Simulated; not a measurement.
# MnHg: the cost of one run

Program: an electronic-structure code. Level of theory: DFT PBEsol, scalar-relativistic, plane waves, PAW. These are calculated values, not measurements.

2 further runs of the same task are left out: 2 set aside as unsound or not needed. Runs told in other sessions of the task aren't counted.

## Step 1: The structure to begin with

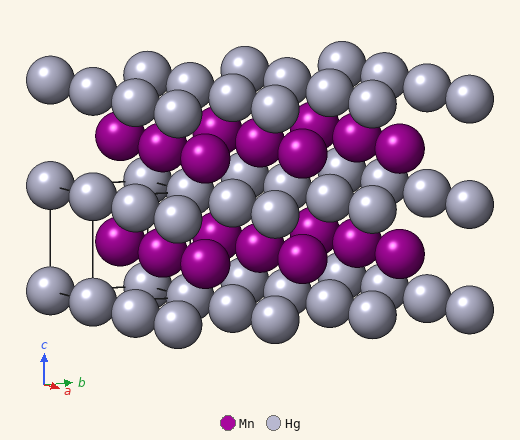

Start, viewed slightly off an axis; manganese purple, mercury light grey. 3×3×2 cells are drawn. Atoms on the faces are drawn again on the opposite ones.

Structure file:

```
Mn Hg
1.0
     3.24075    0.00000    0.00000
     0.00000    3.24075    0.00000
     0.00000    0.00000    3.24075
Mn Hg
1 1
Direct
  0.50000 0.50000 0.50000
  0.00000 0.00000 0.00000
```

This cell was relaxed beforehand with the same method: volume 17.02 Å³/atom, gap on the mesh none (metal), site moments up to 3.7 μB.

## Step 2: Relaxing at 8 GPa

What is minimised here is the enthalpy; the energy can go up as the cell is squeezed.

input.yaml reads:

```yaml
crystal:
  lattice:
    - [3.2407454081, 0.0, 0.0]
    - [0.0, 3.2407454081, 0.0]
    - [0.0, 0.0, 3.2407454081]
  atoms:
    - { symbol: Mn, position: [0.5, 0.5, 0.5], spin: 4.04 }
    - { symbol: Hg, position: [0.0, 0.0, 0.0] }
basis:
  ecutwfc: 420
kpoints:
  mp_grid: { grid: [12, 12, 12] }
hamiltonian:
  xc: pbesol
scf:
  occupations: { method: gaussian, width: 0.2 }
output:
  forces: true
  stress: true
  eigenvalues: true
  populations: true
magnetization:
  spin_polarized: true
relax:
  adjacent_minimum: "off"
  f_tol: 0.001
  max_steps: 60
  cell: { stress_tol: 0.02, p_target: 8.0 }
```

Command:

```bash
$ dft run input.yaml --threads 1 --pin off --max-ram 3072MiB --backend cpu --events-out ev --progress --plain --runs-dir out
```

What time and memory should one allow on 1 thread of Arm Neoverse V2, shared host?

About 53 s, with a peak of 0.4 GiB.
